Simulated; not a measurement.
**Geometry relaxation, with input and output: IrC (part 1 of 2)**

The run: geometry relaxation of IrC (P6₃mc, 4 atoms in the cell). Method and program: DFT r2SCAN, scalar-relativistic, plane waves, PAW, no spin polarisation.

The structure was made by swapping elements on the sites of another compound; it need not be a known phase. It belongs to a series of runs on one base structure; here: Si -> Ir on all its sites, cell and atoms relaxed.

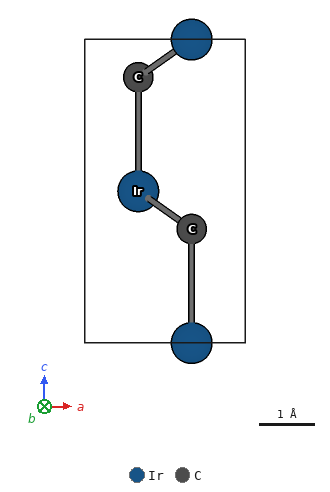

The starting structure (ball-and-stick view of the cell of the calculation, along the b axis).

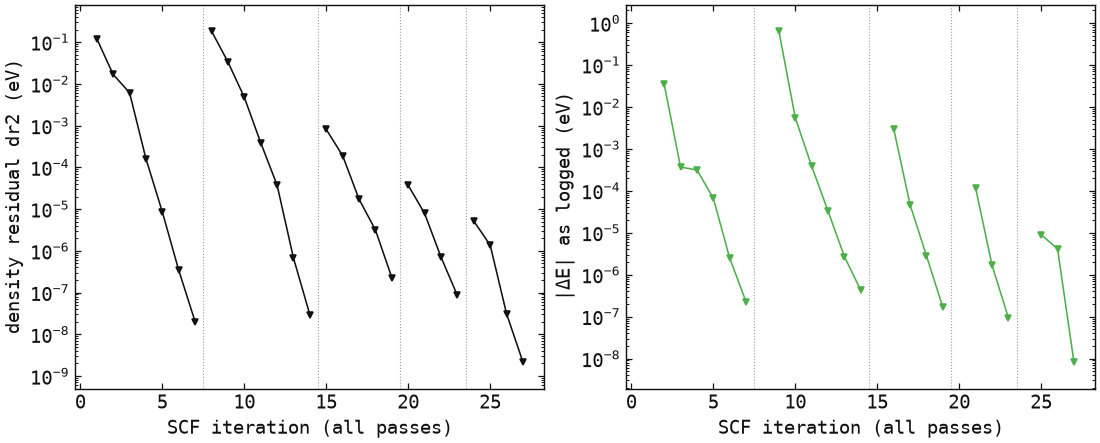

Convergence of the self-consistent field: density residual dr2 and size of the energy change against the SCF iteration. The dotted lines part the SCF passes of the relaxation: geometry steps, rejected trials and re-solves on a re-selected basis. The 5 passes take 4 to 7 iterations each, 27 in all.

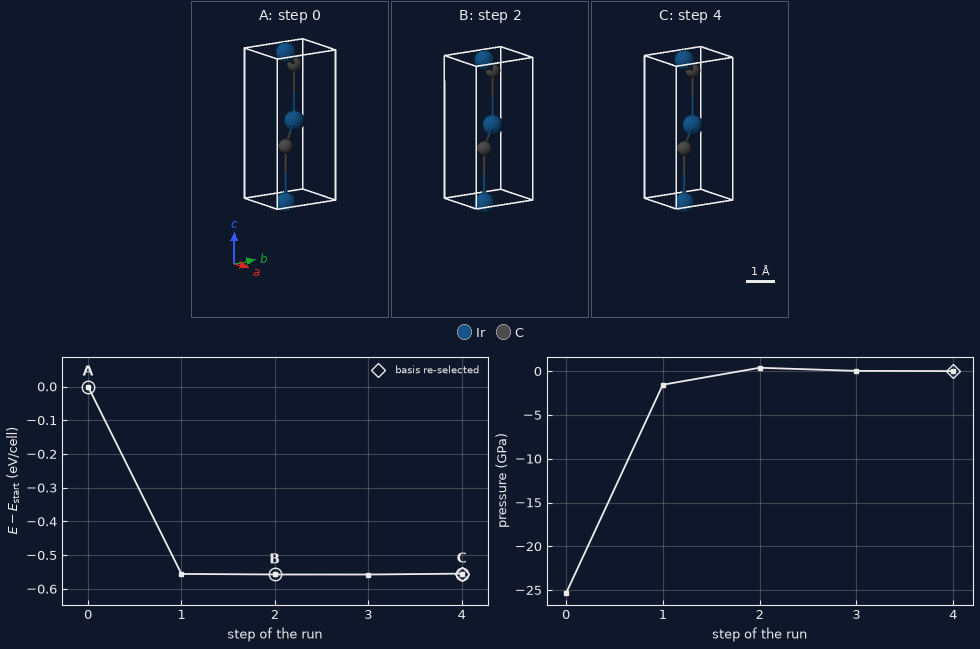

Frames of the relaxation (ball-and-stick view of the cell of the calculation, seen slightly off an axis) above the curves, on which the letters mark them (the first geometry is step 0 here and step 1 in the log).

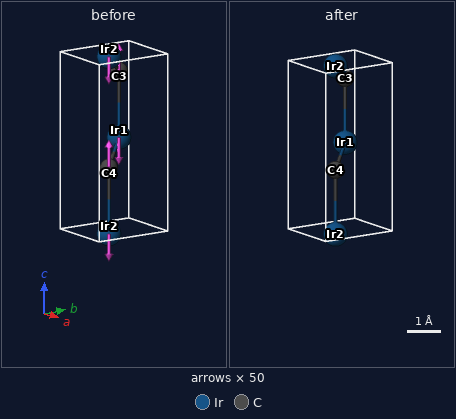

Before (left) and after (right) the relaxation, at one scale (ball-and-stick view of the cell of the calculation, seen slightly off an axis). The pink arrows give the displacements (without the part carried along by the change of the cell), magnified 50 times. The energy falls by 0.557 eV per cell of the calculation in 3 geometry steps. Largest force component: 0.46 eV/Å at the start, 0.014 eV/Å at the end. The pressure goes from −25.37 to 0.01 GPa. The largest moves relative to the cell, 0.018 Å, are those of Ir1, Ir2, C3 and C4. Largest moves by element: Ir 0.018 Å, C 0.018 Å. The volume changes by −10.9 %, with a = b 3.383 → 3.276 Å (−3.2 %), c 5.553 → 5.275 Å (−5.0 %). Among the contacts that change: Ir1–C4 2.071 → 1.990 Å, Ir1–C3 2.087 → 2.017 Å. The space group stays P6_3mc (No. 186). A last SCF at the same geometry on a re-selected plane-wave basis shifts the energy by +2.6 meV per cell of the calculation. (Atoms are counted from 1 in the order of the input.)

The input that produced these results follows, with the program's output.

Input:
```yaml
crystal:
  lattice:
    - [3.3829647895, 0.0, 0.0]
    - [-1.6914823948, 2.9297334478, 0.0]
    - [0.0, 0.0, 5.5534007472]
  atoms:
    - { symbol: Ir, position: [0.3333333333, 0.6666666667, 0.4996013826] }
    - { symbol: Ir, position: [0.6666666667, 0.3333333333, 0.9996013826] }
    - { symbol: C, position: [0.3333333333, 0.6666666667, 0.8753986174] }
    - { symbol: C, position: [0.6666666667, 0.3333333333, 0.3753986174] }
basis:
  ecutwfc: 500
kpoints:
  mp_grid: { grid: [6, 6, 4] }
hamiltonian:
  xc: r2scan
scf:
  occupations: { method: gaussian, width: 0.1 }
output:
  forces: true
  stress: true
  eigenvalues: true
relax:
  adjacent_minimum: "off"
  f_tol: 0.05
  max_steps: 60
  cell: { stress_tol: 0.5 }
```

Launched with:
```bash
dft run input.yaml --threads 1 --pin off --max-ram 2560MiB --backend cpu --events-out ev --progress --plain --runs-dir out
```

What the program printed:
```
Engine: dft, aarch64-unknown-linux-gnu
Pseudopotentials: kind: paw
Pseudopotential: Ir, paw, valence charge 17, recommended cutoff 500 eV (meta_gga), Ir.paw
Pseudopotential: C, paw, valence charge 4, recommended cutoff 500 eV (meta_gga), C.paw
Functional definition: r2SCAN
  parameter k0 = 0.174
  parameter k1 = 0.065
  parameter a1 = 4.9479
  exchange = r2scan_x(k0 = k0, k1 = k1, a1 = a1)
  correlation = r2scan_c
Crystal: 4 atoms, lattice volume = 55.041 Å³
Basis set: ecut = 500 eV, 1389 PW (Γ), exchange–correlation on 100×100×180 points (64 copies of the dense FFT grid, shifted against one another)
Bands: 26, of which v1, the nominal top of the filled ones, is band 21 counted from 1 (20 counted from 0)
Symmetry: 12 space group operations
Space group: P63mc (ITA 186), of the structure as read, at distance tolerance 3.8e-5 Å
k-points: 21 of 144 (time reversal used)
Non-local potential: Ir, projectors of the file, l = 0: 3, l = 1: 2, l = 2: 2, l = 3: 1
Non-local potential: C, projectors of the file, l = 0: 2, l = 1: 2, l = 2: 1
PAW form: soft (Blöchl's): semilocal exchange-correlation on the pseudo side does not see the compensation charge
PAW frozen core: Ir, regenerated for the run's functional (the file was generated under x = pbe(κ = 0.804, μ = 0.2195149727645171), c = pbe(β = 0.06672455060314922))
PAW frozen core: C, regenerated for the run's functional (the file was generated under x = pbe(κ = 0.804, μ = 0.2195149727645171), c = pbe(β = 0.06672455060314922))
PAW one-centre angular grid: Ir, 590 points (default); XC on 160 Gauss nodes
PAW one-centre angular grid: C, 302 points (default); XC on 239 of its mesh's 2573 points in the sphere
Initial density: superposition of atomic densities (neutral atoms: chi_scale 0, normalization atom), corrected by the library's trained network
Initial wavefunctions: pseudopotential atomic-orbital guess
Functional: x = r2scan, c = r2scan; τ floored in thin density (d = 2e-4 eV/Å³)
SCF iter   1: F=—  HF=-24397.797795 eV  |F-HF|=—  |Δ(HF+E_count)|=         —  Δρ=1.60e-2  dr2=1.21e-1  dr2_τ=2.04e-1  ethr=1.77e-3  ⟨swp⟩=5.7  Hψ=2181  notcnv=0
preconditioner: auto → Resta (q_TF=auto, 2.608 Å⁻¹)  ε∞=11.4  [insulator: Δε(μ)=0.156 eV  Ē_g=7.901 eV  σ=0.100 eV  W_gap=0.71  n_scr=22 (ndim 8)  ℏωp=25.5 eV  f_vac=0.003  D(μ)=1.47/eV (n_scr^D=8)  ε∞_Penn≈11.4]
SCF iter   2: F=—  HF=-24397.832762 eV  |F-HF|=—  |Δ(HF+E_count)|=   3.50e-2  Δρ=7.31e-3  dr2=1.68e-2  dr2_τ=6.67e-3  ethr=2.87e-4  ⟨swp⟩=2.6  Hψ=984  notcnv=0  defer=18
SCF iter   3: F=—  HF=-24397.833128 eV  |F-HF|=—  |Δ(HF+E_count)|=   3.66e-4  Δρ=4.13e-3  dr2=6.14e-3  dr2_τ=3.04e-4  ethr=3.99e-5  ⟨swp⟩=1.0  Hψ=528  notcnv=0  defer=18
SCF iter   4: F=—  HF=-24397.833441 eV  |F-HF|=—  |Δ(HF+E_count)|=   3.14e-4  Δρ=6.15e-4  dr2=1.61e-4  dr2_τ=1.41e-5  ethr=1.46e-5  ⟨swp⟩=2.5  Hψ=814  notcnv=0  defer=18
SCF iter   5: F=—  HF=-24397.833508 eV  |F-HF|=—  |Δ(HF+E_count)|=   6.65e-5  Δρ=1.23e-4  dr2=8.52e-6  dr2_τ=7.24e-7  ethr=3.84e-7  ⟨swp⟩=2.1  Hψ=814  notcnv=0  defer=18
SCF iter   6: F=—  HF=-24397.833505 eV  |F-HF|=—  |Δ(HF+E_count)|=   2.47e-6  Δρ=2.86e-5  dr2=3.43e-7  dr2_τ=4.58e-8  ethr=2.03e-8  ⟨swp⟩=2.4  Hψ=871  notcnv=0  defer=18
SCF iter   7: F=-24397.833505 eV  HF=-24397.833505 eV  |F-HF|=1.10e-8  |Δ(HF+E_count)|=   2.22e-7  Δρ=5.81e-6  dr2=2.00e-8  dr2_τ=8.97e-10  ethr=2.38e-10  ⟨swp⟩=6.9  Hψ=2196  notcnv=0
SCF 1 converged in 7 iterations: F = -24397.833505 eV  dr2 = 2.00e-8
  greatest PAW one-centre occupation: 1.000 electrons in one spin orbital (limit 2), on the Ir atom at site 0 (counted from 0), in its partial waves of l = 1
relax step   1: F+E_penalty+E_count = -24397.83350544 eV  Δ(F+E_penalty+E_count) = +0.000e0 eV  max|allowed force component| = 4.614e-1 eV/Å  Δτ_max = 0.0000 Å  P = -25.367 GPa  Ω = 55.041 Å³  (7 SCF iters, dr2 threshold 1.00e-7 eV, accepted)
Crystal: 4 atoms, lattice volume = 49.295 Å³
Basis set: ecut = 500 eV, 1237 PW (Γ), exchange–correlation on 100×100×180 points (64 copies of the dense FFT grid, shifted against one another)
Initial density: handed on by an earlier stage of this run
Initial wavefunctions: those handed on with the density
iter 1 solved again at ethr=4.24e-4 eV; its pass at ethr=3.10e-3 eV (dr2=1.78e-1 eV) is discarded
SCF iter   1: F=—  HF=-24397.752142 eV  |F-HF|=—  |Δ(HF+E_count)|=         —  Δρ=1.81e-2  dr2=1.84e-1  dr2_τ=9.69e-1  ethr=4.24e-4  ⟨swp⟩=1.0  Hψ=2677  notcnv=0
preconditioner: auto → Resta (q_TF=auto, 2.656 Å⁻¹)  ε∞=10.3  [insulator: Δε(μ)=0.332 eV  Ē_g=8.829 eV  σ=0.100 eV  W_gap=0.92  n_scr=22 (ndim 8)  ℏωp=27.0 eV  f_vac=0.000  D(μ)=0.38/eV (n_scr^D=0)  ε∞_Penn≈10.3]
SCF iter   2: F=—  HF=-24398.394126 eV  |F-HF|=—  |Δ(HF+E_count)|=   6.42e-1  Δρ=7.76e-3  dr2=3.37e-2  dr2_τ=5.78e-3  ethr=4.24e-4  ⟨swp⟩=2.0  Hψ=924  notcnv=0
SCF iter   3: F=—  HF=-24398.388655 eV  |F-HF|=—  |Δ(HF+E_count)|=   5.47e-3  Δρ=2.84e-3  dr2=4.77e-3  dr2_τ=4.72e-4  ethr=8.02e-5  ⟨swp⟩=1.7  Hψ=728  notcnv=0
SCF iter   4: F=—  HF=-24398.389042 eV  |F-HF|=—  |Δ(HF+E_count)|=   3.86e-4  Δρ=8.28e-4  dr2=3.90e-4  dr2_τ=1.35e-5  ethr=1.13e-5  ⟨swp⟩=2.1  Hψ=763  notcnv=0
SCF iter   5: F=—  HF=-24398.389074 eV  |F-HF|=—  |Δ(HF+E_count)|=   3.25e-5  Δρ=2.82e-4  dr2=3.76e-5  dr2_τ=3.00e-6  ethr=9.28e-7  ⟨swp⟩=2.0  Hψ=807  notcnv=0
SCF iter   6: F=—  HF=-24398.389072 eV  |F-HF|=—  |Δ(HF+E_count)|=   2.68e-6  Δρ=4.30e-5  dr2=6.73e-7  dr2_τ=3.50e-8  ethr=8.94e-8  ⟨swp⟩=2.0  Hψ=782  notcnv=0
SCF iter   7: F=-24398.389072 eV  HF=-24398.389072 eV  |F-HF|=1.11e-8  |Δ(HF+E_count)|=   4.19e-7  Δρ=7.45e-6  dr2=2.93e-8  dr2_τ=3.36e-9  ethr=9.52e-10  ⟨swp⟩=5.7  Hψ=2187  notcnv=0
SCF 2 converged in 7 iterations: F = -24398.389072 eV  dr2 = 2.93e-8
  greatest PAW one-centre occupation: 1.001 electrons in one spin orbital (limit 2), on the Ir atom at site 1 (counted from 0), in its partial waves of l = 1
relax step   2: F+E_penalty+E_count = -24398.38907201 eV  Δ(F+E_penalty+E_count) = -5.556e-1 eV  max|allowed force component| = 7.199e-2 eV/Å  Δτ_max = 0.0171 Å  P = -1.550 GPa  Ω = 49.295 Å³  energy of the carried Pulay correction = +2.937e-3 eV  (7 SCF iters, dr2 threshold 4.00e-7 eV, accepted)
Crystal: 4 atoms, lattice volume = 48.959 Å³
iter 1 solved again at ethr=2.09e-6 eV; its pass at ethr=3.10e-3 eV (dr2=8.79e-4 eV) is discarded
SCF iter   1: F=—  HF=-24398.387730 eV  |F-HF|=—  |Δ(HF+E_count)|=         —  Δρ=1.19e-3  dr2=8.09e-4  dr2_τ=3.89e-3  ethr=2.09e-6  ⟨swp⟩=2.0  Hψ=2523  notcnv=0
preconditioner: auto → Resta (q_TF=auto, 2.659 Å⁻¹)  ε∞=10.3  [insulator: Δε(μ)=0.333 eV  Ē_g=8.870 eV  σ=0.100 eV  W_gap=0.92  n_scr=22 (ndim 8)  ℏωp=27.1 eV  f_vac=0.000  D(μ)=0.37/eV (n_scr^D=0)  ε∞_Penn≈10.3]
SCF iter   2: F=—  HF=-24398.390770 eV  |F-HF|=—  |Δ(HF+E_count)|=   3.04e-3  Δρ=5.68e-4  dr2=1.90e-4  dr2_τ=2.54e-5  ethr=1.93e-6  ⟨swp⟩=2.1  Hψ=837  notcnv=0
SCF iter   3: F=—  HF=-24398.390723 eV  |F-HF|=—  |Δ(HF+E_count)|=   4.67e-5  Δρ=1.68e-4  dr2=1.73e-5  dr2_τ=3.52e-6  ethr=4.54e-7  ⟨swp⟩=2.0  Hψ=756  notcnv=0
SCF iter   4: F=—  HF=-24398.390726 eV  |F-HF|=—  |Δ(HF+E_count)|=   2.84e-6  Δρ=6.80e-5  dr2=3.15e-6  dr2_τ=9.64e-8  ethr=4.12e-8  ⟨swp⟩=2.5  Hψ=779  notcnv=0
SCF iter   5: F=-24398.390725 eV  HF=-24398.390726 eV  |F-HF|=9.27e-8  |Δ(HF+E_count)|=   1.67e-7  Δρ=2.32e-5  dr2=2.28e-7  dr2_τ=1.90e-8  ethr=9.52e-10  ⟨swp⟩=3.0  Hψ=2239  notcnv=0
SCF 3 converged in 5 iterations: F = -24398.390725 eV  dr2 = 2.28e-7
```

The r2SCAN cell relaxation behind this (4 atoms in its input) took 36 s (wall time) on one thread of Arm Neoverse V1, with a peak memory of 0.45 GiB. The host was shared, and the program was a development build.
